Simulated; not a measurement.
**Run report: Si₈HO₁₆, molecular dynamics (part 1 of 4)**

The run: molecular dynamics of Si₈HO₁₆ (defect cell, 25 atoms in the cell). Method and program: DFT LDA, scalar-relativistic, plane waves, PAW, PAW set soft_1, spin-polarised.

The structure derives from an entry of the Crystallography Open Database. It belongs to a series of runs on one base structure; here: dynamics from the last frame of the run before. Figures and captions count atoms from 1; the log counts them from 0 in places.

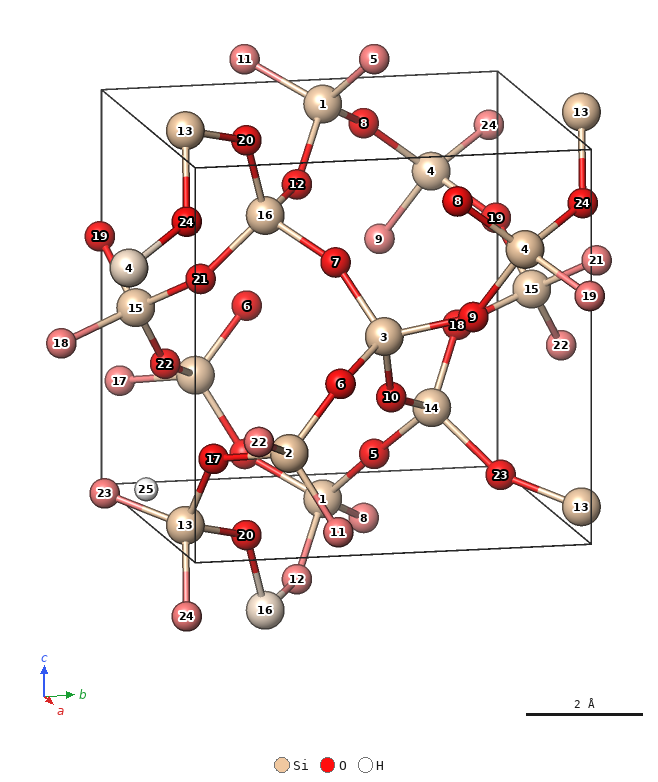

*The starting structure (ball-and-stick view of the cell of the calculation, seen slightly off an axis; neighbours outside the cell are drawn fainter; atoms are numbered from 1 in the order of the input).*

### Input file
```yaml
crystal:
  lattice:
    - [-4.986, -4.986, 0.0]
    - [4.986, -4.986, 0.0]
    - [0.0, 0.0, 6.977]
  atoms:
    - { symbol: Si, position: [0.20048363, 0.51102541, -0.02039881] }
    - { symbol: Si, position: [0.03129489, 0.22965148, 0.27237186] }
    - { symbol: Si, position: [0.80370325, 0.52361858, 0.50952177] }
    - { symbol: Si, position: [-0.00464118, 0.83344289, 0.75360487] }
    - { symbol: O, position: [0.357751, 0.6038168, 0.12012821] }
    - { symbol: O, position: [0.9601745, 0.37603533, 0.42754225] }
    - { symbol: O, position: [0.68321801, 0.42915412, 0.677802] }
    - { symbol: O, position: [0.0424229, 0.65192231, 0.89309881] }
    - { symbol: O, position: [0.89474334, 0.72679757, 0.5674601] }
    - { symbol: O, position: [0.6705345, 0.57280883, 0.32728924] }
    - { symbol: O, position: [0.08285024, 0.34162447, 0.07770822] }
    - { symbol: O, position: [0.34524382, 0.41153509, 0.80922483] }
    - { symbol: Si, position: [0.73867485, 0.03673337, 0.04120538] }
    - { symbol: Si, position: [0.50420214, 0.71443875, 0.26119824] }
    - { symbol: Si, position: [0.33247402, 0.00758039, 0.51367049] }
    - { symbol: Si, position: [0.52966755, 0.28785241, 0.77299335] }
    - { symbol: O, position: [0.86025999, 0.07930384, 0.23161407] }
    - { symbol: O, position: [0.40256912, 0.80329022, 0.44673483] }
    - { symbol: O, position: [0.16320581, 0.95713183, 0.66302459] }
    - { symbol: O, position: [0.60977429, 0.22131508, 0.98233668] }
    - { symbol: O, position: [0.48374105, 0.13551801, 0.6102385] }
    - { symbol: O, position: [0.21955232, 0.10859505, 0.34431373] }
    - { symbol: O, position: [0.6036623, 0.8649471, 0.10355971] }
    - { symbol: O, position: [0.87189253, 1.00854645, 0.83829579] }
    - { symbol: H, position: [0.2716194, 0.04859983, 0.03942903], spin: 1.0 }
magnetization:
  spin_polarized: true
basis:
  ecutwfc: 420.0
kpoints:
  mp_grid: { grid: [1, 1, 1] }
hamiltonian:
  xc: lda
  pseudopotentials: { kind: paw, paw: { folder: soft_1 } }
scf:
  occupations: { method: fermi_dirac, width: 0.02 }
  lower_state_search: "off"
md:
  timestep: 0.5
  n_steps: 300
  ensemble: nvt_langevin
  temperature: 840.0
  initial_velocities: maxwell_boltzmann
  seed: 325771
  friction: 0.005
```

Hardware: 1 thread of Arm Neoverse V1, 24 GiB of memory available, shared host.

Launched with:
```bash
dft run input.yaml --threads 1 --pin off --max-ram 3072MiB --backend cpu --events-out ev --progress --plain --runs-dir out
```

### The program's output
```
Warning: md: disabling space-group detection — thermal motion breaks the input geometry's symmetry, so no spatial operation reduces the k-mesh or symmetrises the density; time reversal is kept, so that k and −k are solved as one point where they differ and the mesh holds both, and exact exchange and, on two spinor components, a DFT+U term hold to it where the run has them: on two components no moment then forms, and a state that bears one, which a typed moment (crystal.atoms[].spin; refused beside efield: under a hybrid functional) reaches, can lie lower, under hf by electronvolts; crystal.symmetry.detect: false (a key that needs symmetry detection or time reversal refuses this as the deck is read) with time_reversal: false beside it drops time reversal too
Warning: [file] the record states the generating functional pbe (its physics header spells it `PBE`), which answers neither for hamiltonian.xc's functional nor for the lda family's — results may be inconsistent (PPs are generated against a specific XC)
Warning: [file] the record states the generating functional pbe (its physics header spells it `PBE`), which answers neither for hamiltonian.xc's functional nor for the lda family's — results may be inconsistent (PPs are generated against a specific XC)
Warning: [file] the record states the generating functional pbe (its physics header spells it `PBE`), which answers neither for hamiltonian.xc's functional nor for the lda family's — results may be inconsistent (PPs are generated against a specific XC)
Engine: dft, aarch64-unknown-linux-gnu
Pseudopotentials: kind: paw
Pseudopotential: Si, paw, valence charge 4, recommended cutoff 420 eV (normal), [file]
Pseudopotential: O, paw, valence charge 6, recommended cutoff 420 eV (normal), [file]
Pseudopotential: H, paw, valence charge 1, recommended cutoff 420 eV (normal), [file]
Functional definition: SPW92
  exchange = slater_x
  correlation = pw_c
Crystal: 25 atoms, lattice volume = 346.899 Å³
Basis set: ecut = 420 eV, 6787 PW (Γ)
Bands: 90, of which v1, the nominal top of the filled ones, is band 65 counted from 1 (64 counted from 0)
Symmetry: 1 space group operations
k-points: 1
Non-local potential: Si, projectors of the file, l = 0: 2, l = 1: 2, l = 2: 1
Non-local potential: O, projectors of the file, l = 0: 2, l = 1: 2, l = 2: 1
Non-local potential: H, projectors of the file, l = 0: 2, l = 1: 1
PAW form: soft (Blöchl's): semilocal exchange-correlation on the pseudo side does not see the compensation charge
PAW frozen core: Si, regenerated for the run's functional, and the local potential with it (the file was generated under x = pbe(κ = 0.804, μ = 0.2195149727645171), c = pbe(β = 0.06672455060314922))
PAW frozen core: O, regenerated for the run's functional, and the local potential with it (the file was generated under x = pbe(κ = 0.804, μ = 0.2195149727645171), c = pbe(β = 0.06672455060314922))
PAW one-centre angular grid: Si, 110 points (default); XC on 64 Gauss nodes
PAW one-centre angular grid: O, 110 points (default); XC on 64 Gauss nodes
PAW one-centre angular grid: H, 110 points (default); XC on 64 Gauss nodes
Starting moments: Σ|m| = 1 μB on 1 of 25 sites
Initial wavefunctions: pseudopotential atomic-orbital guess
Functional: x = slater, c = lda
SCF iter   1: F=—  HF=-13805.792265 eV  |F-HF|=—  |Δ(HF+E_count)|=         —  Δρ=5.91e-2 (↑5.91e-2 ↓5.84e-2)  dr2=4.33e1  dr2_m=6.25e-3  M=1.000 μB ∫|m|=1.004 μB  β_m=1.00  ethr=3.10e-3  ⟨swp⟩=6.0  Hψ=816  notcnv=0  defer=26
preconditioner: auto → Resta (q_TF=auto, 2.314 Å⁻¹)  ε∞=2.7  [insulator: Δε(μ)=2.485 eV  Ē_g=17.522 eV  σ=0.020 eV  W_gap=1.00  n_scr=80 (ndim 8)  ℏωp=22.6 eV  f_vac=0.093  D(μ)=0.00/eV (n_scr^D=0)  ε∞_Penn≈2.7]
spin=Collinear: Resta preconditioning applied to the charge; magnetization (m = ρ↑ − ρ↓) channel mixes plain (no charge-response kernel on spin).
SCF iter   2: F=—  HF=-13795.398498 eV  |F-HF|=—  |Δ(HF+E_count)|=    1.04e1  Δρ=2.61e-2 (↑2.61e-2 ↓2.59e-2)  dr2=8.86e0  dr2_m=1.42e-3  M=1.000 μB ∫|m|=1.010 μB  β_m=1.00  ethr=3.10e-3  ⟨swp⟩=3.0  Hψ=362  notcnv=0  defer=36
SCF iter   3: F=—  HF=-13793.199658 eV  |F-HF|=—  |Δ(HF+E_count)|=    2.20e0  Δρ=1.39e-2 (↑1.38e-2 ↓1.39e-2)  dr2=1.21e0  dr2_m=7.51e-4  M=1.000 μB ∫|m|=1.021 μB  β_m=1.00  ethr=3.10e-3  ⟨swp⟩=3.0  Hψ=313  notcnv=0  defer=36
SCF iter   4: F=—  HF=-13792.888918 eV  |F-HF|=—  |Δ(HF+E_count)|=   3.11e-1  Δρ=1.38e-3 (↑1.38e-3 ↓1.36e-3)  dr2=3.41e-2  dr2_m=4.94e-5  M=1.000 μB ∫|m|=1.015 μB  β_m=1.00  ethr=9.39e-4  ⟨swp⟩=4.0  Hψ=355  notcnv=0  defer=35
SCF iter   5: F=—  HF=-13792.890614 eV  |F-HF|=—  |Δ(HF+E_count)|=   1.70e-3  Δρ=1.07e-3 (↑1.07e-3 ↓1.06e-3)  dr2=1.24e-2  dr2_m=1.33e-5  M=1.000 μB ∫|m|=1.016 μB  β_m=0.30  ethr=2.64e-5  ⟨swp⟩=3.5  Hψ=269  notcnv=0  defer=35
Mixer restart at iter 5: flushing history
spin-set hold released at iteration 5 (site moments contracting): the magnetisation degrees of freedom join the quasi-Newton model from the next iteration; the mixer history was flushed
SCF iter   6: F=—  HF=-13792.892522 eV  |F-HF|=—  |Δ(HF+E_count)|=   1.91e-3  Δρ=7.88e-4 (↑7.88e-4 ↓7.81e-4)  dr2=7.47e-3  dr2_m=7.54e-6  M=1.000 μB ∫|m|=1.016 μB  β_m=0.65  ethr=9.61e-6  ⟨swp⟩=1.0  Hψ=145  notcnv=0  defer=35
SCF iter   7: F=—  HF=-13792.896864 eV  |F-HF|=—  |Δ(HF+E_count)|=   4.34e-3  Δρ=1.42e-4 (↑1.35e-4 ↓1.42e-4)  dr2=2.62e-4  dr2_m=7.21e-7  M=1.000 μB ∫|m|=1.016 μB  β_m=0.70  ethr=5.79e-6  ⟨swp⟩=2.0  Hψ=224  notcnv=0  defer=35
SCF iter   8: F=—  HF=-13792.896984 eV  |F-HF|=—  |Δ(HF+E_count)|=   1.20e-4  Δρ=7.36e-5 (↑7.32e-5 ↓7.36e-5)  dr2=6.83e-5  dr2_m=1.06e-7  M=1.000 μB ∫|m|=1.017 μB  β_m=0.69  ethr=2.03e-7  ⟨swp⟩=2.0  Hψ=271  notcnv=0  defer=35
SCF iter   9: F=—  HF=-13792.897012 eV  |F-HF|=—  |Δ(HF+E_count)|=   2.79e-5  Δρ=1.55e-5 (↑1.49e-5 ↓1.55e-5)  dr2=2.83e-6  dr2_m=6.19e-9  M=1.000 μB ∫|m|=1.017 μB  β_m=0.78  ethr=5.29e-8  ⟨swp⟩=2.0  Hψ=274  notcnv=0  defer=35
SCF iter  10: F=—  HF=-13792.897014 eV  |F-HF|=—  |Δ(HF+E_count)|=   2.09e-6  Δρ=1.03e-5 (↑1.03e-5 ↓1.01e-5)  dr2=1.12e-6  dr2_m=8.88e-10  M=1.000 μB ∫|m|=1.017 μB  β_m=0.70  ethr=2.19e-9  ⟨swp⟩=2.0  Hψ=261  notcnv=0  defer=35
SCF iter  11: F=—  HF=-13792.897014 eV  |F-HF|=—  |Δ(HF+E_count)|=   1.20e-8  Δρ=3.04e-6 (↑2.78e-6 ↓3.04e-6)  dr2=1.11e-7  dr2_m=5.25e-10  M=1.000 μB ∫|m|=1.017 μB  β_m=0.77  ethr=8.69e-10  ⟨swp⟩=2.0  Hψ=259  notcnv=0  defer=35
SCF iter  12: F=-13792.897014 eV  HF=-13792.897014 eV  |F-HF|=3.27e-9  |Δ(HF+E_count)|=   8.93e-8  Δρ=9.37e-7 (↑8.94e-7 ↓9.37e-7)  dr2=1.12e-8  dr2_m=3.26e-11  M=1.000 μB ∫|m|=1.017 μB  ethr=7.75e-11  ⟨swp⟩=4.0  Hψ=541  notcnv=0
SCF 1 converged in 12 iterations: F = -13792.897014 eV  dr2 = 1.12e-8
  greatest PAW one-centre occupation: 0.859 electrons in one spin orbital (limit 2), on the O atom at site 17 (counted from 0), in its partial waves of l = 0
md step     0: t =     0.00 fs  T =   806.4 K  F+E_penalty+E_count = -13792.89701437 eV  E_kin = 2.605882 eV  (12 SCF iters)
Initial density: handed on by an earlier stage of this run
Starting moments: Σ|m| = 1 μB on 1 of 25 sites; this step starts from the density that it was given
Initial wavefunctions: those handed on with the density
iter 1 solved again at ethr=4.09e-6 eV; its pass at ethr=3.10e-3 eV (dr2=5.27e-3 eV) is discarded
SCF iter   1: F=—  HF=-13792.872039 eV  |F-HF|=—  |Δ(HF+E_count)|=         —  Δρ=6.91e-4 (↑6.91e-4 ↓6.80e-4)  dr2=5.58e-3  dr2_m=7.19e-6  M=1.000 μB ∫|m|=1.017 μB  β_m=0.30  ethr=4.09e-6  ⟨swp⟩=5.0  Hψ=866  notcnv=0
preconditioner: auto → Resta (q_TF=auto, 2.314 Å⁻¹)  ε∞=3.0  [insulator: Δε(μ)=2.526 eV  Ē_g=16.153 eV  σ=0.020 eV  W_gap=1.00  n_scr=80 (ndim 8)  ℏωp=22.6 eV  f_vac=0.185  D(μ)=0.00/eV (n_scr^D=0)  ε∞_Penn≈3.0]
spin=Collinear: Resta preconditioning applied to the charge; magnetization (m = ρ↑ − ρ↓) channel mixes plain (no charge-response kernel on spin).
SCF iter   2: F=—  HF=-13792.870699 eV  |F-HF|=—  |Δ(HF+E_count)|=   1.34e-3  Δρ=4.39e-4 (↑4.39e-4 ↓4.31e-4)  dr2=2.40e-3  dr2_m=3.90e-6  M=1.000 μB ∫|m|=1.017 μB  β_m=0.56  ethr=4.09e-6  ⟨swp⟩=1.0  Hψ=180  notcnv=0
SCF iter   3: F=—  HF=-13792.869794 eV  |F-HF|=—  |Δ(HF+E_count)|=   9.05e-4  Δρ=8.41e-5 (↑8.41e-5 ↓8.22e-5)  dr2=7.45e-5  dr2_m=2.39e-7  M=1.000 μB ∫|m|=1.017 μB  β_m=0.56  ethr=1.86e-6  ⟨swp⟩=2.0  Hψ=276  notcnv=0
SCF iter   4: F=—  HF=-13792.869765 eV  |F-HF|=—  |Δ(HF+E_count)|=   2.88e-5  Δρ=3.21e-5 (↑3.21e-5 ↓3.12e-5)  dr2=1.77e-5  dr2_m=6.12e-8  M=1.000 μB ∫|m|=1.016 μB  β_m=0.78  ethr=5.78e-8  ⟨swp⟩=2.0  Hψ=267  notcnv=0
SCF iter   5: F=—  HF=-13792.869762 eV  |F-HF|=—  |Δ(HF+E_count)|=   2.45e-6  Δρ=1.05e-5 (↑1.05e-5 ↓1.04e-5)  dr2=1.56e-6  dr2_m=2.21e-9  M=1.000 μB ∫|m|=1.016 μB  β_m=0.77  ethr=1.37e-8  ⟨swp⟩=2.5  Hψ=286  notcnv=0
[...]
md step     1: t =     0.50 fs  T =   796.9 K  F+E_penalty+E_count = -13792.86976230 eV  E_kin = 2.575314 eV  (7 SCF iters)
[... from here on the SCF iterations and repeated set-up lines of each step are left out, up to the last step ...]
md step     2: t =     1.00 fs  T =   770.6 K  F+E_penalty+E_count = -13792.83237838 eV  E_kin = 2.490041 eV  (7 SCF iters)
md step     3: t =     1.50 fs  T =   774.1 K  F+E_penalty+E_count = -13792.78458594 eV  E_kin = 2.501403 eV  (7 SCF iters)
md step     4: t =     2.00 fs  T =   771.9 K  F+E_penalty+E_count = -13792.72606948 eV  E_kin = 2.494425 eV  (7 SCF iters)
md step     5: t =     2.50 fs  T =   735.0 K  F+E_penalty+E_count = -13792.65990791 eV  E_kin = 2.375170 eV  (7 SCF iters)
md step     6: t =     3.00 fs  T =   725.4 K  F+E_penalty+E_count = -13792.58818554 eV  E_kin = 2.344257 eV  (7 SCF iters)
md step     7: t =     3.50 fs  T =   702.6 K  F+E_penalty+E_count = -13792.51196071 eV  E_kin = 2.270521 eV  (7 SCF iters)
md step     8: t =     4.00 fs  T =   666.6 K  F+E_penalty+E_count = -13792.43413067 eV  E_kin = 2.153976 eV  (7 SCF iters)
md step     9: t =     4.50 fs  T =   629.6 K  F+E_penalty+E_count = -13792.35766603 eV  E_kin = 2.034696 eV  (7 SCF iters)
md step    10: t =     5.00 fs  T =   612.7 K  F+E_penalty+E_count = -13792.28430824 eV  E_kin = 1.979923 eV  (7 SCF iters)
md step    11: t =     5.50 fs  T =   575.3 K  F+E_penalty+E_count = -13792.21601776 eV  E_kin = 1.859004 eV  (7 SCF iters)
md step    12: t =     6.00 fs  T =   549.7 K  F+E_penalty+E_count = -13792.15491056 eV  E_kin = 1.776389 eV  (7 SCF iters)
md step    13: t =     6.50 fs  T =   522.4 K  F+E_penalty+E_count = -13792.10463138 eV  E_kin = 1.688265 eV  (7 SCF iters)
md step    14: t =     7.00 fs  T =   514.4 K  F+E_penalty+E_count = -13792.06692209 eV  E_kin = 1.662244 eV  (7 SCF iters)
md step    15: t =     7.50 fs  T =   493.4 K  F+E_penalty+E_count = -13792.04015662 eV  E_kin = 1.594495 eV  (6 SCF iters)
md step    16: t =     8.00 fs  T =   488.2 K  F+E_penalty+E_count = -13792.02538823 eV  E_kin = 1.577730 eV  (6 SCF iters)
md step    17: t =     8.50 fs  T =   483.9 K  F+E_penalty+E_count = -13792.02304793 eV  E_kin = 1.563823 eV  (6 SCF iters)
md step    18: t =     9.00 fs  T =   484.3 K  F+E_penalty+E_count = -13792.03200474 eV  E_kin = 1.565031 eV  (6 SCF iters)
md step    19: t =     9.50 fs  T =   503.7 K  F+E_penalty+E_count = -13792.05179212 eV  E_kin = 1.627840 eV  (7 SCF iters)
md step    20: t =    10.00 fs  T =   520.2 K  F+E_penalty+E_count = -13792.08407400 eV  E_kin = 1.680946 eV  (7 SCF iters)
md step    21: t =    10.50 fs  T =   550.1 K  F+E_penalty+E_count = -13792.12897123 eV  E_kin = 1.777524 eV  (7 SCF iters)
md step    22: t =    11.00 fs  T =   562.3 K  F+E_penalty+E_count = -13792.18159120 eV  E_kin = 1.817062 eV  (7 SCF iters)
md step    23: t =    11.50 fs  T =   588.3 K  F+E_penalty+E_count = -13792.24088767 eV  E_kin = 1.901085 eV  (7 SCF iters)
md step    24: t =    12.00 fs  T =   606.1 K  F+E_penalty+E_count = -13792.30288787 eV  E_kin = 1.958546 eV  (7 SCF iters)
md step    25: t =    12.50 fs  T =   637.7 K  F+E_penalty+E_count = -13792.36321139 eV  E_kin = 2.060843 eV  (7 SCF iters)
md step    26: t =    13.00 fs  T =   654.3 K  F+E_penalty+E_count = -13792.42332455 eV  E_kin = 2.114290 eV  (7 SCF iters)
md step    27: t =    13.50 fs  T =   677.3 K  F+E_penalty+E_count = -13792.48488400 eV  E_kin = 2.188852 eV  (7 SCF iters)
md step    28: t =    14.00 fs  T =   672.4 K  F+E_penalty+E_count = -13792.54693231 eV  E_kin = 2.172910 eV  (7 SCF iters)
md step    29: t =    14.50 fs  T =   694.6 K  F+E_penalty+E_count = -13792.60923241 eV  E_kin = 2.244617 eV  (7 SCF iters)
md step    30: t =    15.00 fs  T =   733.2 K  F+E_penalty+E_count = -13792.67113013 eV  E_kin = 2.369244 eV  (7 SCF iters)
md step    31: t =    15.50 fs  T =   746.4 K  F+E_penalty+E_count = -13792.72864679 eV  E_kin = 2.412138 eV  (7 SCF iters)
md step    32: t =    16.00 fs  T =   745.2 K  F+E_penalty+E_count = -13792.77931078 eV  E_kin = 2.408241 eV  (7 SCF iters)
md step    33: t =    16.50 fs  T =   761.4 K  F+E_penalty+E_count = -13792.82326925 eV  E_kin = 2.460416 eV  (7 SCF iters)
md step    34: t =    17.00 fs  T =   784.2 K  F+E_penalty+E_count = -13792.86144573 eV  E_kin = 2.533981 eV  (7 SCF iters)
md step    35: t =    17.50 fs  T =   799.7 K  F+E_penalty+E_count = -13792.89312755 eV  E_kin = 2.584230 eV  (7 SCF iters)
md step    36: t =    18.00 fs  T =   813.4 K  F+E_penalty+E_count = -13792.91867987 eV  E_kin = 2.628554 eV  (7 SCF iters)
md step    37: t =    18.50 fs  T =   795.0 K  F+E_penalty+E_count = -13792.93905676 eV  E_kin = 2.569114 eV  (7 SCF iters)
md step    38: t =    19.00 fs  T =   797.2 K  F+E_penalty+E_count = -13792.95600208 eV  E_kin = 2.576070 eV  (7 SCF iters)
md step    39: t =    19.50 fs  T =   816.6 K  F+E_penalty+E_count = -13792.96962686 eV  E_kin = 2.638888 eV  (7 SCF iters)
md step    40: t =    20.00 fs  T =   807.3 K  F+E_penalty+E_count = -13792.97772373 eV  E_kin = 2.608682 eV  (7 SCF iters)
md step    41: t =    20.50 fs  T =   812.7 K  F+E_penalty+E_count = -13792.97925749 eV  E_kin = 2.626391 eV  (7 SCF iters)
md step    42: t =    21.00 fs  T =   814.2 K  F+E_penalty+E_count = -13792.97373310 eV  E_kin = 2.631248 eV  (7 SCF iters)
md step    43: t =    21.50 fs  T =   796.4 K  F+E_penalty+E_count = -13792.96004470 eV  E_kin = 2.573716 eV  (7 SCF iters)
md step    44: t =    22.00 fs  T =   771.6 K  F+E_penalty+E_count = -13792.93848908 eV  E_kin = 2.493354 eV  (7 SCF iters)
md step    45: t =    22.50 fs  T =   756.0 K  F+E_penalty+E_count = -13792.91114140 eV  E_kin = 2.443020 eV  (7 SCF iters)
md step    46: t =    23.00 fs  T =   742.5 K  F+E_penalty+E_count = -13792.87911723 eV  E_kin = 2.399316 eV  (7 SCF iters)
md step    47: t =    23.50 fs  T =   748.5 K  F+E_penalty+E_count = -13792.84229232 eV  E_kin = 2.418693 eV  (7 SCF iters)
md step    48: t =    24.00 fs  T =   738.1 K  F+E_penalty+E_count = -13792.79776826 eV  E_kin = 2.385036 eV  (7 SCF iters)
md step    49: t =    24.50 fs  T =   736.5 K  F+E_penalty+E_count = -13792.74554593 eV  E_kin = 2.380072 eV  (7 SCF iters)
md step    50: t =    25.00 fs  T =   714.7 K  F+E_penalty+E_count = -13792.68762919 eV  E_kin = 2.309573 eV  (7 SCF iters)
md step    51: t =    25.50 fs  T =   698.7 K  F+E_penalty+E_count = -13792.62484780 eV  E_kin = 2.257821 eV  (7 SCF iters)
md step    52: t =    26.00 fs  T =   663.4 K  F+E_penalty+E_count = -13792.55959227 eV  E_kin = 2.143810 eV  (7 SCF iters)
md step    53: t =    26.50 fs  T =   641.4 K  F+E_penalty+E_count = -13792.49330571 eV  E_kin = 2.072648 eV  (7 SCF iters)
md step    54: t =    27.00 fs  T =   633.2 K  F+E_penalty+E_count = -13792.42621151 eV  E_kin = 2.046119 eV  (7 SCF iters)
md step    55: t =    27.50 fs  T =   598.3 K  F+E_penalty+E_count = -13792.36192176 eV  E_kin = 1.933417 eV  (7 SCF iters)
md step    56: t =    28.00 fs  T =   594.0 K  F+E_penalty+E_count = -13792.30474362 eV  E_kin = 1.919466 eV  (7 SCF iters)
md step    57: t =    28.50 fs  T =   581.4 K  F+E_penalty+E_count = -13792.25809140 eV  E_kin = 1.878851 eV  (7 SCF iters)
md step    58: t =    29.00 fs  T =   565.1 K  F+E_penalty+E_count = -13792.22336976 eV  E_kin = 1.826266 eV  (7 SCF iters)
md step    59: t =    29.50 fs  T =   553.8 K  F+E_penalty+E_count = -13792.19639995 eV  E_kin = 1.789528 eV  (7 SCF iters)
md step    60: t =    30.00 fs  T =   537.2 K  F+E_penalty+E_count = -13792.17675673 eV  E_kin = 1.736027 eV  (7 SCF iters)
md step    61: t =    30.50 fs  T =   555.6 K  F+E_penalty+E_count = -13792.16774631 eV  E_kin = 1.795489 eV  (7 SCF iters)
md step    62: t =    31.00 fs  T =   572.4 K  F+E_penalty+E_count = -13792.16704536 eV  E_kin = 1.849749 eV  (7 SCF iters)
md step    63: t =    31.50 fs  T =   583.3 K  F+E_penalty+E_count = -13792.17387020 eV  E_kin = 1.884976 eV  (7 SCF iters)
md step    64: t =    32.00 fs  T =   594.1 K  F+E_penalty+E_count = -13792.19018504 eV  E_kin = 1.919873 eV  (7 SCF iters)
```

Cost: the LDA dynamics run behind this (25 atoms in its input) took 18 min on one thread of Arm Neoverse V1. The machine was shared, so the time is rough. The program was a development build.
